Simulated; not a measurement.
# ZnAs2 (P2_1/c): the gap up the ladder of methods

Which level of theory is worth its cost for the gap of ZnAs2 (P2_1/c)?

Calculated with an electronic-structure code; density functionals, hybrids and G0W0, plane waves, PAW.

**The experiments to reproduce.**

- Gap 1.052 eV: direct gap from exciton series; exciton optical spectroscopy; bulk crystal (pure crystal, value quoted from earlier work) (quoted in “Excitons and Excitonic Molecules in Mixed Zn(P1-xAsx)2 Crystals”, 2001, arxiv:cond-mat/0103388).

- Gap 1.0384 eV: lowest-energy free exciton peak of the direct-gap bulk crystal (optical gap); optical exciton spectroscopy; bulk crystal (quoted in “Optical Properties and Structure of Most Stable Subnanometer (ZnAs2)n Clusters”, 2005, arxiv:cond-mat/0506679).

In doubt: masses and optical values from hybrid runs of this build are listed as unsure (step 7), which bears on the screening that GW takes from such a start.

### Step 1. Starting point

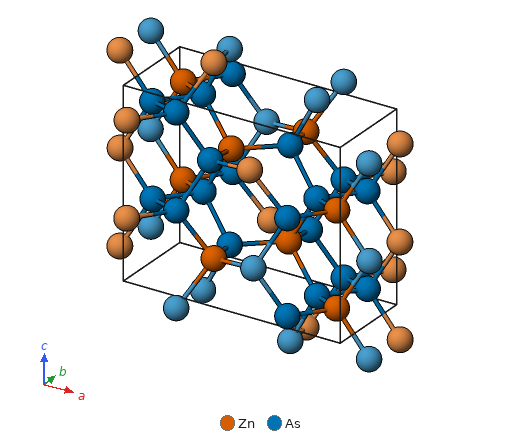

The starting structure, seen slightly off an axis (zinc orange, arsenic blue). Some periodic images of atoms are drawn too.

The cell and positions come from the Crystallography Open Database and are kept as given unless a step says otherwise. The default PAW set here is soft_2. Its files were made with PBE.

### Step 2. r2SCAN on the 4×4×4 mesh

The cheap functional maps the bands first; the places of the edges decide which points the dearer methods must see.

This step: DFT, r2SCAN, plane waves, PAW.

File input.yaml:

```yaml
crystal:
  lattice:
    - [9.287, 0.0, 0.0]
    - [0.0, 7.691, 0.0]
    - [-1.7036414537, 0.0, 7.8267302111]
  atoms:
    - { symbol: Zn, position: [0.3925, 0.0963, 0.2207] }
    - { symbol: Zn, position: [0.6075, 0.5963, 0.2793] }
    - { symbol: Zn, position: [0.6075, 0.9037, 0.7793] }
    - { symbol: Zn, position: [0.3925, 0.4037, 0.7207] }
    - { symbol: Zn, position: [0.0809, 0.7479, 0.3957] }
    - { symbol: Zn, position: [0.9191, 0.2479, 0.1043] }
    - { symbol: Zn, position: [0.9191, 0.2521, 0.6043] }
    - { symbol: Zn, position: [0.0809, 0.7521, 0.8957] }
    - { symbol: As, position: [0.2414, 0.4918, 0.4368] }
    - { symbol: As, position: [0.7586, 0.9918, 0.0632] }
    - { symbol: As, position: [0.7586, 0.5082, 0.5632] }
    - { symbol: As, position: [0.2414, 0.0082, 0.9368] }
    - { symbol: As, position: [0.3803, 0.4224, 0.2226] }
    - { symbol: As, position: [0.6197, 0.9224, 0.2774] }
    - { symbol: As, position: [0.6197, 0.5776, 0.7774] }
    - { symbol: As, position: [0.3803, 0.0776, 0.7226] }
    - { symbol: As, position: [0.0691, 0.2532, 0.3919] }
    - { symbol: As, position: [0.9309, 0.7532, 0.1081] }
    - { symbol: As, position: [0.9309, 0.7468, 0.6081] }
    - { symbol: As, position: [0.0691, 0.2468, 0.8919] }
    - { symbol: As, position: [0.2401, 0.013, 0.4345] }
    - { symbol: As, position: [0.7599, 0.513, 0.0655] }
    - { symbol: As, position: [0.7599, 0.987, 0.5655] }
    - { symbol: As, position: [0.2401, 0.487, 0.9345] }
kpoints:
  mp_grid: { grid: [4, 4, 4] }
  band_path:
    path:
      - [0.0, 0.0, 0.0]
      - [0.0, 0.5, 0.0]
      - [0.0, 0.5, 0.5]
      - [0.0, 0.0, 0.5]
      - [0.0, 0.0, 0.0]
      - [-0.5, 0.0, 0.5]
      - [-0.5, 0.5, 0.5]
      - [0.0, 0.5, 0.0]
      - [-0.5, 0.5, 0.0]
      - [-0.5, 0.0, 0.0]
      - [0.0, 0.0, 0.0]
    npoints: 10
hamiltonian:
  xc: r2scan
scf:
  occupations: { method: fermi_dirac, width: 0.02 }
  n_extra_bands: 12
output:
  eigenvalues: true
```

Started as:

```bash
$ dft run input.yaml --threads 32 --pin off --max-ram 129024MiB --backend cuda --events-out ev --progress --plain --runs-dir out --devices 1 --max-vram 157GiB  # rebuilt from the run's record
```

Numbers of over 12 decimals in the logs are rounded to 6 here.

Log:

```text
scf.n_extra_bands = 12 over 168 filled bands (N_el = 336.0): the run solves 180 bands
GPUs: using 1 of 1 available (devices: 1).
Engine: dft, aarch64-unknown-linux-gnu
Pseudopotentials: kind: paw
Pseudopotential: Zn, paw, valence charge 12, recommended cutoff 500 eV (meta_gga), Zn.paw
Pseudopotential: As, paw, valence charge 15, recommended cutoff 500 eV (meta_gga), As.paw
Functional definition: r2SCAN
  parameter k0 = 0.174
  parameter k1 = 0.065
  parameter a1 = 4.9479
  exchange = r2scan_x(k0 = k0, k1 = k1, a1 = a1)
  correlation = r2scan_c
[...]
Crystal: 24 atoms, lattice volume = 559.035 Å³
Basis set: ecut = 500 eV, 14167 PW (Γ), exchange–correlation on 288×240×240 points (64 copies of the dense FFT grid, shifted against one another)
Bands: 180, of which v1, the nominal top of the filled ones, is band 168 counted from 1 (167 counted from 0)
Symmetry: 4 space group operations
Space group: P21/c (ITA 14), of the structure as read, at distance tolerance 8.2e-5 Å
k-points: 30 of 64
Non-local potential: Zn, projectors of the file, l = 0: 2, l = 1: 2, l = 2: 3, l = 3: 1
Non-local potential: As, projectors of the file, l = 0: 2, l = 1: 2, l = 2: 3, l = 3: 1
PAW form: soft (Blöchl's): semilocal exchange-correlation on the pseudo side does not see the compensation charge
PAW frozen core: Zn, regenerated for the run's functional (the file was generated under x = pbe(κ = 0.804, μ = 0.219515), c = pbe(β = 0.066725))
PAW frozen core: As, regenerated for the run's functional (the file was generated under x = pbe(κ = 0.804, μ = 0.219515), c = pbe(β = 0.066725))
PAW one-centre angular grid: Zn, 590 points (default); XC on 261 of its mesh's 2673 points in the sphere
PAW one-centre angular grid: As, 590 points (default); XC on 160 Gauss nodes
Initial density: superposition of atomic densities (neutral atoms: chi_scale 0, normalization atom), corrected by the library's trained network
Initial wavefunctions: pseudopotential atomic-orbital guess
[...]
Functional: x = r2scan, c = r2scan; τ floored in thin density (d = 2e-4 eV/Å³)
SCF iter   1: F=—  HF=-104443.918928 eV  |F-HF|=—  |Δ(HF+E_count)|=         —  Δρ=1.11e-2  dr2=3.75e-1  dr2_τ=4.90e-2  ethr=1.77e-3  ⟨swp⟩=6.0  Hψ=21625  notcnv=0
preconditioner: auto → Resta (q_TF=auto, 2.506 Å⁻¹)  ε∞=6.4  [insulator: Δε(μ)=0.517 eV  Ē_g=8.946 eV  σ=0.020 eV  W_gap=1.00  n_scr=150 (ndim 8)  ℏωp=20.8 eV  f_vac=0.120  D(μ)=0.00/eV (n_scr^D=0)  ε∞_Penn≈6.4]
SCF iter   2: F=—  HF=-104443.944664 eV  |F-HF|=—  |Δ(HF+E_count)|=   2.57e-2  Δρ=1.95e-3  dr2=1.91e-2  dr2_τ=1.48e-3  ethr=1.12e-4  ⟨swp⟩=2.5  Hψ=9954  notcnv=0  defer=179
SCF iter   3: F=—  HF=-104443.933054 eV  |F-HF|=—  |Δ(HF+E_count)|=   1.16e-2  Δρ=2.47e-3  dr2=2.13e-2  dr2_τ=7.79e-5  ethr=5.68e-6  ⟨swp⟩=2.0  Hψ=7761  notcnv=0  defer=179
SCF iter   4: F=—  HF=-104443.932412 eV  |F-HF|=—  |Δ(HF+E_count)|=   6.41e-4  Δρ=7.52e-4  dr2=3.06e-3  dr2_τ=2.88e-5  ethr=5.68e-6  ⟨swp⟩=2.0  Hψ=7562  notcnv=0  defer=179
SCF iter   5: F=—  HF=-104443.932308 eV  |F-HF|=—  |Δ(HF+E_count)|=   1.04e-4  Δρ=2.41e-4  dr2=4.55e-4  dr2_τ=3.94e-6  ethr=9.10e-7  ⟨swp⟩=2.0  Hψ=10261  notcnv=0  defer=179
SCF iter   6: F=—  HF=-104443.930639 eV  |F-HF|=—  |Δ(HF+E_count)|=   1.67e-3  Δρ=1.16e-4  dr2=8.43e-5  dr2_τ=5.37e-7  ethr=1.35e-7  ⟨swp⟩=2.0  Hψ=7831  notcnv=0  defer=179
[...]
SCF iter   8: F=—  HF=-104443.931438 eV  |F-HF|=—  |Δ(HF+E_count)|=   7.43e-7  Δρ=1.82e-5  dr2=1.95e-6  dr2_τ=1.70e-8  ethr=5.49e-9  ⟨swp⟩=2.0  Hψ=7616  notcnv=0  defer=179
SCF iter   9: F=—  HF=-104443.931439 eV  |F-HF|=—  |Δ(HF+E_count)|=   1.83e-6  Δρ=7.87e-6  dr2=4.31e-7  dr2_τ=5.54e-9  ethr=5.80e-10  ⟨swp⟩=2.0  Hψ=8711  notcnv=0  defer=179
SCF iter  10: F=-104443.931439 eV  HF=-104443.931439 eV  |F-HF|=4.47e-8  |Δ(HF+E_count)|=   1.84e-8  Δρ=3.09e-6  dr2=5.98e-8  dr2_τ=4.76e-10  ethr=2.98e-11  ⟨swp⟩=8.0  Hψ=21404  notcnv=0
SCF 1 converged in 10 iterations: F = -104443.931439 eV  dr2 = 5.98e-8
[...]
SCF converged after 10 iterations
[...]
k-point 2: bands = ["-28.8653", "-28.8653", "-28.8652", "-28.8652", "-28.8342", "-28.8342", "-28.8341", "-28.8341", "-28.7883", "-28.7883", "-28.7882", "-28.7882", "-28.7746", "-28.7746", "-28.7745", "-28.7745", "-28.7540", "-28.7540", "-28.7540", "-28.7540", "-28.7367", "-28.7367", "-28.7364", "-28.7364", "-28.7082", "-28.7082", "-28.7082", "-28.7082", "-28.6857", "-28.6857", "-28.6855", "-28.6855", "-28.6794", "- [...]
  k-point 29: bands = ["-28.8653", "-28.8653", "-28.8653", "-28.8653", "-28.8342", "-28.8342", "-28.8341", "-28.8341", "-28.7883", "-28.7883", "-28.7883", "-28.7883", "-28.7746", "-28.7746", "-28.7745", "-28.7745", "-28.7540", "-28.7540", "-28.7540", "-28.7540", "-28.7366", "-28.7366", "-28.7365", "-28.7365", "-28.7082", "-28.7082", "-28.7082", "-28.7082", "-28.6857", "-28.6857", "-28.6855", "-28.6855", "-28.6793", " [...]
```

Run time: 5.2 s. Hardware: 1 × NVIDIA GB200 with 32 threads of Arm Neoverse V2, shared host; peak memory 1.9 GiB; 62 s of CPU time.

The column dr2 measures how far the density is from self-consistency, as an energy; F and HF (Harris–Foulkes) agree once it is small.

This step gave:

| Property | Result |
| --- | --- |
| filled bands | 168 |
| gap | 0.4954 eV |
| valence top at | Γ |
| conduction bottom at | Γ |
| least direct gap | 0.4954 eV |

The gap is direct, at Γ.

### Step 3. r2SCAN+SOC on the 4×4×4 mesh

The many-body steps leave out spin-orbit coupling, so its effect is taken from a two-component run, with twice the bands.

This step: DFT, r2SCAN with spin-orbit coupling, plane waves, PAW.

input.yaml: that of step 2 with these lines changed.

```diff
@@ -38,10 +38,7 @@
       - [0.0, 0.0, 0.5]
-      - [0.0, 0.0, 0.0]
       - [-0.5, 0.0, 0.5]
       - [-0.5, 0.5, 0.5]
-      - [0.0, 0.5, 0.0]
       - [-0.5, 0.5, 0.0]
       - [-0.5, 0.0, 0.0]
-      - [0.0, 0.0, 0.0]
-    npoints: 10
+    npoints: 1
 hamiltonian:
@@ -50,3 +47,6 @@
   occupations: { method: fermi_dirac, width: 0.02 }
-  n_extra_bands: 12
+  n_extra_bands: 24
+magnetization:
+  noncollinear: true
+  spin_orbit: true
 output:
```

Log:

```text
[...]
GPUs: using 1 of 1 available (devices: 1).
[...]
non-collinear run that drives no moment, with spin-orbit: no starting moment large enough to seed its density (crystal.atoms[].spin), no starting occupations that ask for one, no magnetisation constraint and no magnetic field, so the semilocal B_xc is pinned to zero
[...]
Crystal: 24 atoms, lattice volume = 559.035 Å³
Basis set: ecut = 500 eV, 14167 PW (Γ), exchange–correlation on 288×240×240 points (64 copies of the dense FFT grid, shifted against one another)
Bands: 360, of which v1, the nominal top of the filled ones, is band 336 counted from 1 (335 counted from 0)
Symmetry: 4 space group operations + 4 with time reversal
[...]
k-points: 30 of 64
Projection manifold: j_resolved (fully-relativistic pseudo-atomic orbitals)
[...]
iter 1 solved again at ethr=2.32e-3 eV; its pass at ethr=3.10e-3 eV (dr2=7.78e0 eV) is discarded
SCF iter   1: F=—  HF=-104378.603396 eV  |F-HF|=—  |Δ(HF+E_count)|=         —  Δρ=4.23e-2  dr2=7.82e0  dr2_τ=1.19e-2  dr2_m=0.00e0 (ungated)  ethr=2.32e-3  |M|=0.00e0 ∫|m|=0.00e0 μB  |m|>n=0.0e0 m-floor=0.0e0 τ_xc=0.0e0  β_m=0.30  ⟨swp⟩=1.1  Hψ=32121  notcnv=0
[...]
spin=Noncollinear: Resta preconditioning applied to the charge; magnetization (m_x, m_y, m_z) channels mix plain (no charge-response kernel on spin).
SCF iter   2: F=—  HF=-104378.126251 eV  |F-HF|=—  |Δ(HF+E_count)|=   4.77e-1  Δρ=2.70e-2  dr2=3.49e0  dr2_τ=4.27e-3  dr2_m=0.00e0 (ungated)  ethr=2.32e-3  |M|=0.00e0 ∫|m|=0.00e0 μB  |m|>n=0.0e0 m-floor=0.0e0 τ_xc=0.0e0  β_m=0.50  ⟨swp⟩=2.4  Hψ=7935  notcnv=0
[...]
SCF iter   4: F=—  HF=-104378.050064 eV  |F-HF|=—  |Δ(HF+E_count)|=   7.79e-3  Δρ=3.63e-3  dr2=7.29e-2  dr2_τ=7.56e-5  dr2_m=0.00e0 (ungated)  ethr=2.09e-4  |M|=0.00e0 ∫|m|=0.00e0 μB  |m|>n=0.0e0 m-floor=0.0e0 τ_xc=0.0e0  β_m=0.77  ⟨swp⟩=2.7  Hψ=7428  notcnv=0  defer=532
[...]
SCF 1 converged in 12 iterations: F = -104378.058067 eV  dr2 = 7.40e-8
[...]
SCF converged after 12 iterations
[...]
```

The job ended after 13 s (1 × NVIDIA GB200 with 32 threads; peak memory 5.2 GiB).

This step gave:

```yaml
gap: 0.4841 eV
valence_top_at: Γ
conduction_bottom_at: Γ
least_direct_gap: 0.4841 eV
```

The gap stands −0.01 eV against r2SCAN.

### Step 4. HSE06 on the 2×2×2 mesh

The screened hybrid is the usual rung above semilocal functionals: a quarter of exact exchange, cut off beyond a few ångström.

This step: DFT, HSE06, plane waves, PAW.

input.yaml: that of step 3 with these lines changed.

```diff
@@ -31,3 +31,3 @@
 kpoints:
-  mp_grid: { grid: [4, 4, 4] }
+  mp_grid: { grid: [2, 2, 2] }
   band_path:
@@ -44,9 +44,6 @@
 hamiltonian:
-  xc: r2scan
+  xc: hse06
 scf:
-  occupations: { method: fermi_dirac, width: 0.02 }
-  n_extra_bands: 24
-magnetization:
-  noncollinear: true
-  spin_orbit: true
+  occupations: { method: fixed }
+  n_extra_bands: 12
 output:
```

Log:

```text
[...]
GPUs: using 1 of 1 available (devices: 1).
[...]
davidson cushion auto → on  (no smearing: the cushion is to keep the highest requested band from converging to the state above it; pin scf.eigensolver.cushion to override)
[...]
Crystal: 24 atoms, lattice volume = 559.035 Å³
Basis set: ecut = 420 eV, 10935 PW (Γ)
Bands: 180, of which v1, the nominal top of the filled ones, is band 168 counted from 1 (167 counted from 0)
Symmetry: 4 space group operations
[...]
k-points: 8
[...]
Frozen-core exchange: fock
SCF iter   1: F=—  HF=-104272.732337 eV  |F-HF|=—  |Δ(HF+E_count)|=         —  Δρ=1.76e-2  dr2=9.23e-1  ethr=4.34e-9  ⟨swp⟩=10.0  Hψ=11613  notcnv=0
[...]
hybrid outer 1: dexx = +1.749e-1 eV, tail = 1.36e-3 eV
[...]
SCF 3 converged in 5 iterations: F = -104272.487299 eV  dr2 = 1.05e-8
[...]
hybrid outer 2: dexx = +3.609e-5 eV, tail = 6.71e-7 eV, Δε = 5.15e-3 eV (about 1.70e-4 eV left of the loop's levels)
[...]
```

Run time: 20 s. Hardware: 1 × NVIDIA GB200 with 32 threads; peak memory 3.2 GiB; 5.3 min of CPU time.

This step gave:

| Quantity | Value |
| --- | --- |
| gap | 0.9297 eV |
| valence top at | Γ |
| conduction bottom at | Γ |
| least direct gap | 0.9297 eV |

The gap stands +0.43 eV against r2SCAN.

### Step 5. HSE06+SOC on the 2×2×2 mesh

This step: DFT, HSE06 with spin-orbit coupling, plane waves, PAW.

input.yaml: that of step 4 with these lines changed.

```diff
@@ -46,4 +46,7 @@
 scf:
-  occupations: { method: fixed }
-  n_extra_bands: 12
+  occupations: { method: fermi_dirac, width: 0.02 }
+  n_extra_bands: 24
+magnetization:
+  noncollinear: true
+  spin_orbit: true
 output:
```

Log:

```text
[...]
GPUs: using 1 of 1 available (devices: 1).
[...]
Crystal: 24 atoms, lattice volume = 559.035 Å³
Basis set: ecut = 420 eV, 10935 PW (Γ)
Bands: 360, of which v1, the nominal top of the filled ones, is band 336 counted from 1 (335 counted from 0)
Symmetry: 4 space group operations + 4 with time reversal
[...]
k-points: 8
Projection manifold: j_resolved (fully-relativistic pseudo-atomic orbitals)
[...]
SCF iter   6: F=—  HF=-104255.986192 eV  |F-HF|=—  |Δ(HF+E_count)|=   7.04e-3  Δρ=6.93e-4  dr2=1.69e-3  dr2_m=0.00e0 (ungated)  ethr=1.09e-6  |M|=0.00e0 ∫|m|=0.00e0 μB  |m|>n=0.0e0 m-floor=0.0e0 τ_xc=0.0e0  β_m=0.45  ⟨swp⟩=7.1  Hψ=10379  notcnv=0  defer=22
[...]
hybrid outer 1: dexx = +1.744e-1 eV, tail = 1.61e-3 eV
[...]
SCF 3 converged in 5 iterations: F = -104256.330625 eV  dr2 = 7.52e-8
[...]
```

Wall time 98 s (1 × NVIDIA GB200 with 32 threads); peak memory 9 GiB; 28 min of CPU time.

This step gave:

| Property | Result |
| --- | --- |
| gap | 0.9115 eV |
| valence top at | Γ |
| conduction bottom at | Γ |
| least direct gap | 0.9115 eV |

The gap stands −0.02 eV against HSE06.

### Step 6. G0W0@r2SCAN, 2×2×2 mesh, 5321 empty bands, screening to 260 eV, hard PAW files

Now the one-shot GW correction: screening in the RPA, then the self-energy of the levels asked for. This step takes hard PAW files.

This step: G0W0 on r2SCAN, plane waves, PAW.

input.yaml: that of step 5 with these lines changed.

```diff
@@ -32,22 +32,12 @@
   mp_grid: { grid: [2, 2, 2] }
-  band_path:
-    path:
-      - [0.0, 0.0, 0.0]
-      - [0.0, 0.5, 0.0]
-      - [0.0, 0.5, 0.5]
-      - [0.0, 0.0, 0.5]
-      - [-0.5, 0.0, 0.5]
-      - [-0.5, 0.5, 0.5]
-      - [-0.5, 0.5, 0.0]
-      - [-0.5, 0.0, 0.0]
-    npoints: 1
 hamiltonian:
-  xc: hse06
+  xc: r2scan
+  pseudopotentials: { kind: paw, source: dft }
 scf:
-  occupations: { method: fermi_dirac, width: 0.02 }
-  n_extra_bands: 24
-magnetization:
-  noncollinear: true
-  spin_orbit: true
-output:
-  eigenvalues: true
+  occupations: { method: fixed }
+gw:
+  n_empty_bands: 5321
+  ecut_chi: 260.0
+  qp_bands: [v4, c4]
+  qp_kpoints: band_edges
+  screening: { model: contour_deformation }
```

Log:

```text
GPUs: using 1 of 1 available (devices: 1).
[...]
Crystal: 24 atoms, lattice volume = 559.035 Å³
Basis set: ecut = 660 eV, 21525 PW (Γ), exchange–correlation on 320×288×288 points (64 copies of the dense FFT grid, shifted against one another)
Bands: 240, of which v1, the nominal top of the filled ones, is band 200 counted from 1 (199 counted from 0)
Symmetry: 4 space group operations
[...]
k-points: 8
[...]
7   198      7.1264   -16.9895     1.4792   -15.0816  0.7372     6.6561     6.6976  root ?
     7   199      7.3460   -17.1333     1.4684   -15.2347  0.7381     6.8736     6.9158  root ?
     7   200      7.3460   -17.1333     1.4684   -15.2347  0.7381     6.8736     6.9158  root ?
     7   201     10.2234    -9.3392    -3.9207   -13.2249  0.7471    10.1885    10.1884  root
     7   202     10.2234    -9.3392    -3.9207   -13.2249  0.7471    10.1885    10.1884  root
     7   203     10.3184    -8.9438    -3.9317   -12.8093  0.7494    10.2525    10.2522  root
     7   204     10.3184    -8.9438    -3.9317   -12.8093  0.7494    10.2525    10.2522  root
[key lines of the parts left out:]
SCF converged after 12 iterations
```

Elapsed: 11 min, on 1 × NVIDIA GB200 with 32 threads; peak memory 54 GiB.

This step gave:

* bands summed: 5521
* RPA ε∞ on this mesh (eigenvalues): 12.86, 14.10, 35.46
* plane waves in the screening matrix: 5331
* G0W0 gap on the mesh: 0.8610 eV
* k of the valence top: 0, 0, 0
* k of the conduction bottom: 0, 0, 0
* starting gap on the mesh: 0.4947 eV
* least direct G0W0 gap on the computed points: 0.8610 eV

The gap on the mesh goes from 0.49 eV to 0.86 eV, a correction of +0.37 eV. The program marks an edge row as in doubt. Between the two edge states, bare exchange in place of the xc potential would open the gap by 5.25 eV, and correlation takes back 4.88 eV.

### Step 7. G0W0@HSE06, 2×2×2 mesh, 1464 empty bands, screening to 110 eV, hard PAW files

One-shot GW remembers its start. Another functional's orbitals and levels show by how much. Bands and cutoff are not those of the step before, so part of the change comes from them.

This step: G0W0 on HSE06, plane waves, PAW.

input.yaml: that of step 6 with these lines changed.

```diff
@@ -33,3 +33,3 @@
 hamiltonian:
-  xc: r2scan
+  xc: hse06
   pseudopotentials: { kind: paw, source: dft }
@@ -38,4 +38,4 @@
 gw:
-  n_empty_bands: 5321
-  ecut_chi: 260.0
+  n_empty_bands: 1464
+  ecut_chi: 110.0
   qp_bands: [v4, c4]
```

Log:

```text
GPUs: using 1 of 1 available (devices: 1).
[...]
Crystal: 24 atoms, lattice volume = 559.035 Å³
Basis set: ecut = 660 eV, 21525 PW (Γ)
Bands: 240, of which v1, the nominal top of the filled ones, is band 200 counted from 1 (199 counted from 0)
Symmetry: 4 space group operations
[...]
k-points: 8
[...]
1   201     10.1515    -9.1755    -3.6701   -12.8287  0.7853    10.1346    10.1346  root
     1   202     10.1515    -9.1755    -3.6701   -12.8287  0.7853    10.1346    10.1346  root
     1   203     10.5342    -8.6017    -3.6887   -12.2310  0.7826    10.4748    10.4747  root
[...]
7   201     10.4953    -8.8925    -3.6687   -12.5247  0.7814    10.4589    10.4588  root
     7   202     10.4953    -8.8925    -3.6687   -12.5247  0.7814    10.4589    10.4588  root
     7   203     10.5840    -8.4836    -3.6749   -12.0914  0.7841    10.5170    10.5169  root
     7   204     10.5840    -8.4836    -3.6749   -12.0914  0.7841    10.5170    10.5169  root
```

Elapsed: 6.4 min, on 1 × NVIDIA GB200 with 32 threads; peak memory 13 GiB; 26 min of CPU time.

Numbers from this step:

```
bands summed                                 : 1664
RPA ε∞ on this mesh (eigenvalues)            : 9.990, 10.06, 15.29
plane waves in the screening matrix          : 1481
G0W0 gap on the mesh                         : 1.095 eV
k of the valence top                         : 0, 0, 0
k of the conduction bottom                   : 0, 0, 0
starting gap on the mesh                     : 0.9319 eV
least direct G0W0 gap on the computed points : 1.095 eV
```

Against the run with 2×2×2 mesh, 5321 empty bands, screening to 260 eV, hard PAW files on r2SCAN, the gap moves by +0.23 eV, while the start moved by +0.44 eV.

(Continued in part 2 of 2.)

[Paths, hosts, dates, memory and timing lines, banners, echoed tables and standing remarks are left out of the program output.]

[Logs are printed without paths, hosts, clocks, repeated set-up lines and the standing remarks that a program may print on its own settings, such as how far it seeks lower states.]

[Runs of the session that timed out or met a known fault of the program may be left out.]

[Cells called generated may have been cut or substituted from an entry of the Crystallography Open Database or the Materials Project.]

[Hosts, paths, dates, database ids (printed as entryN), source tags and the programs' standing remarks are cut or masked in the printed files.]
